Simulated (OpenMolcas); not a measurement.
## Multiconfigurational calculation, with input and output: Fe⁴⁺

Fe⁴⁺, among 8 point charges of −1 e at 1.74 Å, cube (Oh), whose field is part of the energies. Computed at this level: state-averaged SS-CASPT2, IPEA shift 0.25, imaginary shift 0.1 hartree, closed shells 3s 3p correlated, active space 4 electrons in the shell 3d, basis ANO-RCC-VTZP, DKH2 scalar Hamiltonian, spin-orbit coupling by RASSI with atomic mean-field integrals (OpenMolcas).

### Summary

| quantity | value |
| --- | --- |
| outcome | converged; degenerate states are split by up to 327 cm⁻¹ |
| energy of the lowest spin-free term | −1277.57019 hartree |
| energy of the lowest spin-orbit level | −1277.57253 hartree |
| CASPT2 correlation energy | −0.3334 hartree |
| largest spread among components of a term | 327.0 cm⁻¹ |
| lowest reference weight | 0.951 |
| hardware | 1 thread of Arm Neoverse V1, 24 GiB of memory available, shared host |
| wall time | 12 s |

### Notes

The components of ¹T1, which symmetry makes degenerate, are split by 327 cm⁻¹ in CASPT2, and those of 10 more by over 50 cm⁻¹. This is an artefact; the levels of such states rest on averages and are uncertain by about as much. Caveats: point charges lack covalency, field too small at true ligand charges; small active space favours high spin, ground spin may be wrong.

### Input file
```
&GATEWAY
Coord
1

Fe 0.0 0.0 0.0
Basis=ANO-RCC-VTZP
Group=XYZ
NoMove
AngMom=0.0 0.0 0.0
AMFI
XField
4 Angstrom 0
1.004589 1.004589 1.004589 -1.000000
1.004589 1.004589 -1.004589 -1.000000
1.004589 -1.004589 1.004589 -1.000000
1.004589 -1.004589 -1.004589 -1.000000
&SEWARD
&RASSCF
FileOrb=start.orb
Symmetry=1
Spin=5
nActEl=4 0 0
Inactive=3 6
Ras2=5 0
CIRoot=5 5 1
SDav=5
CIMx=300
Iter=120 100
PrWF=0.3
OrbListing=Nothing
MaxOrb=0
>>> COPY $Project.JobIph JOB001
&RASSCF
FileOrb=start.orb
Symmetry=1
Spin=3
nActEl=4 0 0
Inactive=3 6
Ras2=5 0
CIRoot=45 45 1
SDav=45
CIMx=300
Iter=120 100
PrWF=0.3
OrbListing=Nothing
MaxOrb=0
>>> COPY $Project.JobIph JOB002
&RASSCF
FileOrb=start.orb
Symmetry=1
Spin=1
nActEl=4 0 0
Inactive=3 6
Ras2=5 0
CIRoot=50 50 1
SDav=50
CIMx=300
Iter=120 100
PrWF=0.3
OrbListing=Nothing
MaxOrb=0
>>> COPY $Project.JobIph JOB003
&RASSI
NrOfJobIphs=3 5 45 50
1 2 3 4 5
1 2 3 4 5 6 7 8 9 10 11 12 13 14 15 16 17 18 19 20 21 22 23 24 25 26 27
28 29 30 31 32 33 34 35 36 37 38 39 40 41 42 43 44 45
1 2 3 4 5 6 7 8 9 10 11 12 13 14 15 16 17 18 19 20 21 22 23 24 25 26 27
28 29 30 31 32 33 34 35 36 37 38 39 40 41 42 43 44 45 46 47 48 49 50
IphNames
JOB001
JOB002
JOB003
EJob
SpinOrbit
DIPRint=1.0
SOCoupling=1000.0
Subsets=2
Property=9
'ANGMOM' 1 'ANGMOM' 2 'ANGMOM' 3 'MLTPL  1' 1 'MLTPL  1' 2 'MLTPL  1' 3
'AMFI' 1 'AMFI' 2 'AMFI' 3
SOProperty=3
'ANGMOM' 1 'ANGMOM' 2 'ANGMOM' 3
>>> COPY JOB001 $Project.JobIph
&CASPT2
Multistate=5 1 2 3 4 5
NoMult
Frozen=2 3
IPEA=0.25
Imaginary=0.1
MaxIter=60
WThr=0.0 0.3 0.05
PrWF=0.5
NoMix
>>> COPY JOB002 $Project.JobIph
&CASPT2
Multistate=45 1 2 3 4 5 6 7 8 9 10 11 12 13 14 15 16 17 18 19 20 21 22
23 24 25 26 27 28 29 30 31 32 33 34 35 36 37 38 39 40 41 42 43 44 45
NoMult
Frozen=2 3
IPEA=0.25
Imaginary=0.1
MaxIter=60
WThr=0.0 0.3 0.05
PrWF=0.5
NoMix
>>> COPY JOB003 $Project.JobIph
&CASPT2
Multistate=50 1 2 3 4 5 6 7 8 9 10 11 12 13 14 15 16 17 18 19 20 21 22
23 24 25 26 27 28 29 30 31 32 33 34 35 36 37 38 39 40 41 42 43 44 45 46
47 48 49 50
NoMult
Frozen=2 3
IPEA=0.25
Imaginary=0.1
MaxIter=60
WThr=0.0 0.3 0.05
PrWF=0.5
NoMix
```

The file start.orb holds starting orbitals from an earlier step. A driver script formed the levels outside the program, from RASSI's spin-orbit matrix and the CASPT2 energies (for multi-state variants, the effective Hamiltonian), averaged over the components of each term or state. The log and the time are those of the CASPT2 step.

Launched with:
```bash
OMP_NUM_THREADS=1 MOLCAS_MEM=1689 MOLCAS_PROJECT=a pymolcas a.inp > a.log  # once for each step of the input, in one work folder
```

### Output (extracts)
```
--- CASPT2 ---
Orbital specifications:
      -----------------------

      Symmetry species                           1   2
                                                ag  au
      Frozen orbitals                            2   3
      Inactive orbitals                          1   3
      Active orbitals                            5   0
      Secondary orbitals                        22  23
      Deleted orbitals                           0   0
      Number of basis functions                 30  29
Type of calculation                        SS-CASPT2
      Fock operator                              state-specific
      IPEA shift                                 0.25
      Real shift                                 0.00
      Imaginary shift                            0.10
      The input orbitals will be transformed to quasi-canonical
Reference energy:       -1277.2368321022
      E2 (Non-variational):      -0.3333012460
      Shift correction:          -0.0000506607
      E2 (Variational):          -0.3333519067
      Total energy:           -1277.5701840089
      Residual norm:              0.0000001363
      Reference weight:           0.96380
      Contributions to the CASPT2 correlation energy
      Active & Virtual Only:         -0.0412763676
      One Inactive Excited:          -0.1703793325
      Two Inactive Excited:          -0.1216455459
Reference energy:       -1277.2368321022
      E2 (Non-variational):      -0.3333044297
      Shift correction:          -0.0000506607
      E2 (Variational):          -0.3333550904
      Total energy:           -1277.5701871926
      Residual norm:              0.0000001365
      Reference weight:           0.96380
      Contributions to the CASPT2 correlation energy
      Active & Virtual Only:         -0.0412791184
      One Inactive Excited:          -0.1703797091
      Two Inactive Excited:          -0.1216456021
::    CASPT2 Root  1     Total energy:  -1277.57018401
::    CASPT2 Root  2     Total energy:  -1277.57018719
::    CASPT2 Root  3     Total energy:  -1277.57018479
::    CASPT2 Root  4     Total energy:  -1277.56037747
::    CASPT2 Root  5     Total energy:  -1277.56030940
--- CASPT2 ---
Orbital specifications:
      -----------------------

      Symmetry species                           1   2
                                                ag  au
      Frozen orbitals                            2   3
      Inactive orbitals                          1   3
      Active orbitals                            5   0
      Secondary orbitals                        22  23
      Deleted orbitals                           0   0
      Number of basis functions                 30  29
Type of calculation                        SS-CASPT2
      Fock operator                              state-specific
      IPEA shift                                 0.25
      Real shift                                 0.00
      Imaginary shift                            0.10
      The input orbitals will be transformed to quasi-canonical
Reference energy:       -1277.1187997580
      E2 (Non-variational):      -0.3385851022
      Shift correction:          -0.0000526478
      E2 (Variational):          -0.3386377501
      Total energy:           -1277.4574375081
      Residual norm:              0.0000003556
      Reference weight:           0.96322
      Contributions to the CASPT2 correlation energy
      Active & Virtual Only:         -0.0444558977
      One Inactive Excited:          -0.1761117478
      Two Inactive Excited:          -0.1180174567
Reference energy:       -1277.1187997580
      E2 (Non-variational):      -0.3385978305
      Shift correction:          -0.0000526479
      E2 (Variational):          -0.3386504784
      Total energy:           -1277.4574502364
      Residual norm:              0.0000003558
      Reference weight:           0.96322
      Contributions to the CASPT2 correlation energy
      Active & Virtual Only:         -0.0444620445
      One Inactive Excited:          -0.1761165624
      Two Inactive Excited:          -0.1180192236
::    CASPT2 Root  1     Total energy:  -1277.45743751
::    CASPT2 Root  2     Total energy:  -1277.45745024
::    CASPT2 Root  3     Total energy:  -1277.45745486
::    CASPT2 Root  4     Total energy:  -1277.45566488
::    CASPT2 Root  5     Total energy:  -1277.45555660
::    CASPT2 Root  6     Total energy:  -1277.45549051
::    CASPT2 Root  7     Total energy:  -1277.45203883
::    CASPT2 Root  8     Total energy:  -1277.45203744
::    CASPT2 Root  9     Total energy:  -1277.45201299
::    CASPT2 Root 10     Total energy:  -1277.44924577
::    CASPT2 Root 11     Total energy:  -1277.44885918
::    CASPT2 Root 12     Total energy:  -1277.44945108
::    CASPT2 Root 13     Total energy:  -1277.44945071
::    CASPT2 Root 14     Total energy:  -1277.44939624
::    CASPT2 Root 15     Total energy:  -1277.44300810
::    CASPT2 Root 16     Total energy:  -1277.44299975
::    CASPT2 Root 17     Total energy:  -1277.44292973
::    CASPT2 Root 18     Total energy:  -1277.44009599
::    CASPT2 Root 19     Total energy:  -1277.44020936
::    CASPT2 Root 20     Total energy:  -1277.44010035
::    CASPT2 Root 21     Total energy:  -1277.43965898
::    CASPT2 Root 22     Total energy:  -1277.43410418
::    CASPT2 Root 23     Total energy:  -1277.43411458
::    CASPT2 Root 24     Total energy:  -1277.43410497
::    CASPT2 Root 25     Total energy:  -1277.42800026
::    CASPT2 Root 26     Total energy:  -1277.42825967
::    CASPT2 Root 27     Total energy:  -1277.42289688
::    CASPT2 Root 28     Total energy:  -1277.42292712
::    CASPT2 Root 29     Total energy:  -1277.42299559
::    CASPT2 Root 30     Total energy:  -1277.42375696
--- CASPT2 ---
Orbital specifications:
      -----------------------

      Symmetry species                           1   2
                                                ag  au
      Frozen orbitals                            2   3
      Inactive orbitals                          1   3
      Active orbitals                            5   0
      Secondary orbitals                        22  23
      Deleted orbitals                           0   0
      Number of basis functions                 30  29
Type of calculation                        SS-CASPT2
      Fock operator                              state-specific
      IPEA shift                                 0.25
      Real shift                                 0.00
      Imaginary shift                            0.10
      The input orbitals will be transformed to quasi-canonical
Reference energy:       -1277.0654325211
      E2 (Non-variational):      -0.3374563768
      Shift correction:          -0.0000485175
      E2 (Variational):          -0.3375048943
      Total energy:           -1277.4029374154
      Residual norm:              0.0000000762
      Reference weight:           0.96427
      Contributions to the CASPT2 correlation energy
      Active & Virtual Only:         -0.0446006611
      One Inactive Excited:          -0.1757994572
      Two Inactive Excited:          -0.1170562585
Reference energy:       -1277.0603627301
      E2 (Non-variational):      -0.3414940914
      Shift correction:          -0.0000514264
      E2 (Variational):          -0.3415455178
      Total energy:           -1277.4019082480
      Residual norm:              0.0000001652
      Reference weight:           0.96317
      Contributions to the CASPT2 correlation energy
      Active & Virtual Only:         -0.0449395016
      One Inactive Excited:          -0.1810243604
      Two Inactive Excited:          -0.1155302294
::    CASPT2 Root  1     Total energy:  -1277.40293742
::    CASPT2 Root  2     Total energy:  -1277.40190825
::    CASPT2 Root  3     Total energy:  -1277.40189843
::    CASPT2 Root  4     Total energy:  -1277.40041841
::    CASPT2 Root  5     Total energy:  -1277.39842101
::    CASPT2 Root  6     Total energy:  -1277.39839755
::    CASPT2 Root  7     Total energy:  -1277.39837890
::    CASPT2 Root  8     Total energy:  -1277.39478281
::    CASPT2 Root  9     Total energy:  -1277.39495538
::    CASPT2 Root 10     Total energy:  -1277.39254336
::    CASPT2 Root 11     Total energy:  -1277.39022163
::    CASPT2 Root 12     Total energy:  -1277.39080491
::    CASPT2 Root 13     Total energy:  -1277.39071010
::    CASPT2 Root 14     Total energy:  -1277.39868656
::    CASPT2 Root 15     Total energy:  -1277.39635111
::    CASPT2 Root 16     Total energy:  -1277.39687012
::    CASPT2 Root 17     Total energy:  -1277.39629169
::    CASPT2 Root 18     Total energy:  -1277.39143791
::    CASPT2 Root 19     Total energy:  -1277.39101027
::    CASPT2 Root 20     Total energy:  -1277.38624556
::    CASPT2 Root 21     Total energy:  -1277.38623130
::    CASPT2 Root 22     Total energy:  -1277.38623630
::    CASPT2 Root 23     Total energy:  -1277.38009660
::    CASPT2 Root 24     Total energy:  -1277.35631303
::    CASPT2 Root 25     Total energy:  -1277.35634332
::    CASPT2 Root 26     Total energy:  -1277.35627085
::    CASPT2 Root 27     Total energy:  -1277.34428393
::    CASPT2 Root 28     Total energy:  -1277.34428271
::    CASPT2 Root 29     Total energy:  -1277.32543715
::    CASPT2 Root 30     Total energy:  -1277.32251640
```

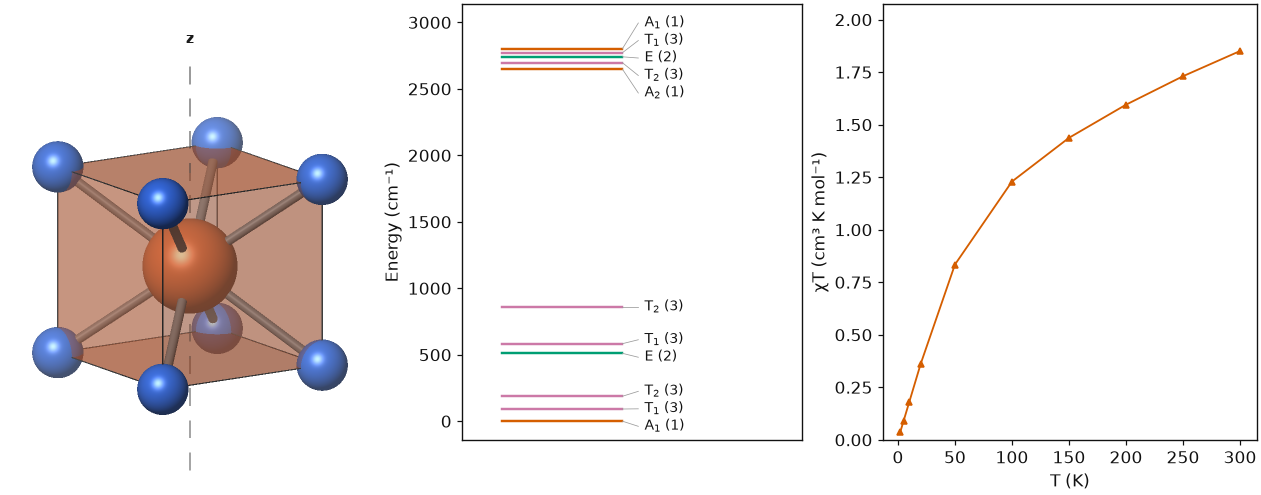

**Figure 1.** Fe⁴⁺ (3d⁴) among 8 point charges of −1 e at 1.74 Å, arranged as: cube (Oh), with its levels and susceptibility. Labels give the representation in O, Td, D4 or D3 as the site allows (double group for half-integer spin) where it could be assigned and, in brackets, the degeneracy; spin-free states, where drawn, share the zero of the spin-orbit levels. Powder susceptibility by Van Vleck's formula. The ground level is A₁, non-degenerate, 100 % from states of spin multiplicity 5. The next level lies at 91 cm⁻¹ (T₁). χT is 0.0362 cm³ K mol⁻¹ at 2 K and 1.85 at 300 K, an effective moment of 3.85 μB.
